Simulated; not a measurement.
# Run report: TaN, single-point calculation

System: TaN (4 atoms in the cell).
Method: DFT PBE, scalar-relativistic, plane waves, PAW, no spin polarisation.

The structure derives from an entry of the Crystallography Open Database. It belongs to a series of runs on one base structure; here: all Ta atoms moved 0.8 A in one direction. Figures and captions count atoms from 1; the log counts them from 0 in places.

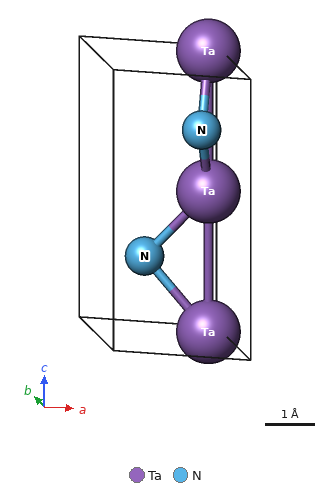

*The input geometry (ball-and-stick view of the cell of the calculation, seen slightly off an axis).*

### The input
```yaml
crystal:
  lattice:
    - [2.9171012943, 0.0, 0.0]
    - [-1.4585506472, 2.5262838263, 0.0]
    - [0.0, 0.0, 5.9148455141]
  atoms:
    - { symbol: Ta, position: [-0.0979188349, -0.1565491451, -0.0029564646] }
    - { symbol: Ta, position: [-0.0979188349, -0.1565491451, 0.4970435354] }
    - { symbol: "N", position: [0.4312521683, 0.8232158117, 0.2529564646] }
    - { symbol: "N", position: [0.7645855016, 0.4898824784, 0.7529564646] }
basis:
  ecutwfc: 420
kpoints:
  mp_grid: { grid: [12, 12, 6] }
hamiltonian:
  xc: pbe
scf:
  occupations: { method: gaussian, width: 0.15 }
output:
  forces: true
  stress: true
  eigenvalues: true
```

Command:
```bash
dft run input.yaml --threads 2 --pin off --max-ram 5120MiB --backend cpu --events-out ev --progress --plain --runs-dir out
```

### What the program printed
```
Engine: dft, x86_64-unknown-linux-gnu
Pseudopotentials: kind: paw
Pseudopotential: Ta, paw, valence charge 13, recommended cutoff 420 eV (normal), Ta.paw
Pseudopotential: N, paw, valence charge 5, recommended cutoff 420 eV (normal), N.paw
Functional definition: PBE
  parameter kappa = 0.804
  parameter beta = 0.06672455060314922
  exchange = pbe_x(kappa = kappa, mu = beta*pi^2/3)
  correlation = pbe_c(beta = beta)
Crystal: 4 atoms, lattice volume = 43.589 Å³
Basis set: ecut = 420 eV, 847 PW (Γ), exchange–correlation on 40×40×80 points (8 copies of the dense FFT grid, shifted against one another)
Bands: 22, of which v1, the nominal top of the filled ones, is band 18 counted from 1 (17 counted from 0)
Symmetry: 1 space group operations
Space group: P1 (ITA 1), of the structure as read, at distance tolerance 3.5e-5 Å
k-points: 436 of 864 (time reversal used)
Non-local potential: Ta, projectors of the file, l = 0: 3, l = 1: 2, l = 2: 2, l = 3: 1
Non-local potential: N, projectors of the file, l = 0: 2, l = 1: 2, l = 2: 1
PAW form: soft (Blöchl's): semilocal exchange-correlation on the pseudo side does not see the compensation charge
PAW one-centre angular grid: Ta, 590 points (default); XC on 64 Gauss nodes
PAW one-centre angular grid: N, 110 points (default); XC on 64 Gauss nodes
Initial density: superposition of atomic densities (neutral atoms: chi_scale 0, normalization atom), corrected by the library's trained network
Initial wavefunctions: pseudopotential atomic-orbital guess
Functional: x = pbe(κ = 0.804, μ = 0.2195149727645171), c = pbe(β = 0.06672455060314922)
SCF iter   1: F=—  HF=-20630.798410 eV  |F-HF|=—  |Δ(HF+E_count)|=         —  Δρ=1.45e-2  dr2=6.95e-2  ethr=1.77e-3  ⟨swp⟩=5.0  Hψ=43519  notcnv=0
preconditioner: auto → Kerker (q_TF=auto, 2.643 Å⁻¹)  [metal: Δε(μ)=0.009 eV  Ē_g=9.168 eV  σ=0.150 eV  W_gap=0.03  n_scr=10 (ndim 8)  ℏωp=25.2 eV  f_vac=0.000  D(μ)=2.04/eV (n_scr^D=22)]
SCF iter   2: F=—  HF=-20630.788406 eV  |F-HF|=—  |Δ(HF+E_count)|=   1.00e-2  Δρ=6.92e-3  dr2=1.68e-2  ethr=1.93e-4  ⟨swp⟩=1.0  Hψ=13080  notcnv=0
SCF iter   3: F=—  HF=-20630.786019 eV  |F-HF|=—  |Δ(HF+E_count)|=   2.39e-3  Δρ=2.59e-3  dr2=3.83e-3  ethr=4.67e-5  ⟨swp⟩=2.2  Hψ=13959  notcnv=0
SCF iter   4: F=—  HF=-20630.785394 eV  |F-HF|=—  |Δ(HF+E_count)|=   6.25e-4  Δρ=6.40e-4  dr2=4.30e-4  ethr=1.06e-5  ⟨swp⟩=2.1  Hψ=13084  notcnv=0
SCF iter   5: F=—  HF=-20630.785340 eV  |F-HF|=—  |Δ(HF+E_count)|=   5.45e-5  Δρ=3.77e-4  dr2=5.43e-5  ethr=1.19e-6  ⟨swp⟩=2.1  Hψ=12631  notcnv=0
SCF iter   6: F=—  HF=-20630.785303 eV  |F-HF|=—  |Δ(HF+E_count)|=   3.67e-5  Δρ=9.86e-5  dr2=7.49e-6  ethr=1.51e-7  ⟨swp⟩=2.0  Hψ=13643  notcnv=0
SCF iter   7: F=—  HF=-20630.785303 eV  |F-HF|=—  |Δ(HF+E_count)|=   3.41e-7  Δρ=2.33e-5  dr2=5.23e-7  ethr=2.08e-8  ⟨swp⟩=2.1  Hψ=11981  notcnv=0
SCF iter   8: F=-20630.785303 eV  HF=-20630.785303 eV  |F-HF|=7.06e-8  |Δ(HF+E_count)|=   1.84e-8  Δρ=9.26e-6  dr2=8.88e-8  ethr=2.78e-10  ⟨swp⟩=6.0  Hψ=42431  notcnv=0
SCF 1 converged in 8 iterations: F = -20630.785303 eV  dr2 = 8.88e-8
  greatest PAW one-centre occupation: 1.000 electrons in one spin orbital (limit 2), on the Ta atom at site 1 (counted from 0), in its partial waves of l = 0
```

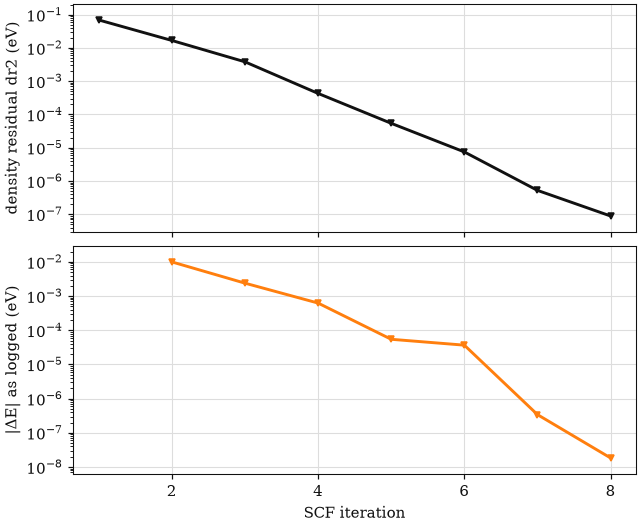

*Convergence of the self-consistent field: density residual dr2 and size of the energy change against the SCF iteration.*

The residual falls at every step.

```
SCF converged after 8 iterations
Free energy (F): -20630.785303 eV
Harris-Foulkes:  -20630.785303 eV  (|F-HF|=7.06e-8)
Internal energy: -20630.761900 eV  (E = F + TS)
E sigma→0 (E₀):  -20630.773601 eV
Entropy (-TS):   -0.023403 eV (-5.851 meV/atom)
Fermi energy:    20.267405 eV
--- Per-component energies (eV) ---
  E_band       = -110.877246
  E_kinetic    = 1018.299130
  E_local      = -1361.341710  (includes V_loc(G=0)·N_el)
  E_nonlocal   = 129.536230
  E_hartree    = 471.030326
  E_xc         = -563.102081
  E_vxc        = -568.807623  (∫ρ·V_xc dr)
  E_paw        = -17053.009415  (= ΣΔE_a)
  E_vpaw       = -270.624603  (= ΣTr[D̂ρ^β])
  E_aug_tail   = 0.000485  (compensation charges beyond the density's cutoff)
  E_ewald      = -3272.174864
  E_smearing   = -0.023403  (= −TS)
  E_closure    = 0.000000  (closes the sum)
  Σ components = -20630.785303   (vs F -20630.785303, Δ=0.00e0)
--- Forces (eV/Å), atoms counted from 1 ---
  atom   1  Ta     1.05382546     6.48100446     8.34552276
  atom   2  Ta     1.48441085     4.87035524    -5.55648261
  atom   3  N     -3.32919641    -0.89306183    -0.46984145
  atom   4  N      0.79092862   -10.45824687    -2.31921764
  max |Σ_I F_I| component: 5.10e-5 eV/Å
--- Stress (GPa, compression-positive) ---
       30.238918       0.666476       0.163643
        0.666476      52.799785       7.711550
        0.163642       7.711554     117.215092
  P = ⅓ Tr σ = 66.7513 GPa (667.513 kbar)
--- Band table (eV; the first three rows and the last of 436) ---
  k-point 0: bands = ["-48.0560", "-47.9991", "-15.8632", "-14.8766", "-14.2645", "-14.2436", "-14.1665", "-14.1572", "2.1702", "5.1429", "11.2829", "12.8797", "14.8374", "14.9434", "16.3873", "17.6793", "18.6212", "19.0980", "19.2600", "20.1479", "20.7491", "21.7635"]
  k-point 1: bands = ["-48.0537", "-48.0014", "-15.8058", "-14.9439", "-14.2601", "-14.2387", "-14.1726", "-14.1616", "2.3444", "4.9018", "11.4643", "13.0110", "14.7138", "15.0250", "16.2814", "17.6180", "17.9498", "19.2053", "19.8314", "20.0776", "20.8336", "21.5609"]
  k-point 2: bands = ["-48.0485", "-48.0067", "-15.6509", "-15.1189", "-14.2497", "-14.2260", "-14.1875", "-14.1721", "2.8258", "4.2992", "11.8548", "13.2777", "14.5503", "15.2050", "15.9345", "16.9077", "17.8583", "19.4626", "19.9059", "20.2721", "20.9211", "21.3695"]
  k-point 435: bands = ["-47.9600", "-47.9248", "-15.4804", "-15.3846", "-15.0938", "-14.9758", "-14.4641", "-14.4249", "4.3907", "4.6733", "11.6752", "11.9958", "13.6849", "14.5059", "14.5688", "14.6644", "19.5315", "20.0149", "21.0805", "21.6968", "23.3817", "25.1628"]
```

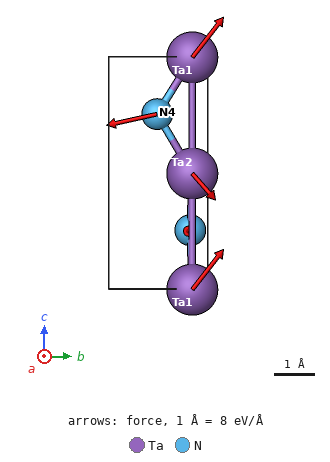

*Forces on the atoms as red arrows (ball-and-stick view of the cell of the calculation, along the a axis; atoms are numbered from 1 in the order of the input).*

The largest act on N4 (10.74 eV/Å); Ta1 (10.62 eV/Å); Ta2 (7.54 eV/Å); N3 (3.48 eV/Å). The geometry is not a stationary point of this energy.

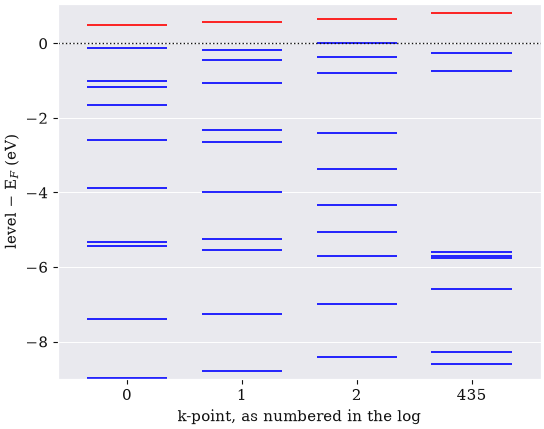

*Kohn–Sham levels near the Fermi level (dotted) at the few k-points that the log prints; levels within 0.02 eV of each other stand side by side.*

The system is metallic on the full mesh.

### Summary

```csv
quantity,value
outcome,converged
space group (tolerance 0.01 Å),P1 (1)
electrons treated,36
free energy,−20630.7853 eV
Fermi energy,20.267 eV
gap on the k-point mesh,none (metallic)
pressure,66.75 GPa
largest force (length of the vector),10.741 eV/Å
hardware,"2 threads of Intel Xeon (Sapphire Rapids), 176 GiB of memory available, shared host"
wall time,20 s (CPU time 39 s)
peak memory,0.68 GiB
```

### Remarks

Spin–orbit coupling is left out, which matters for Ta.
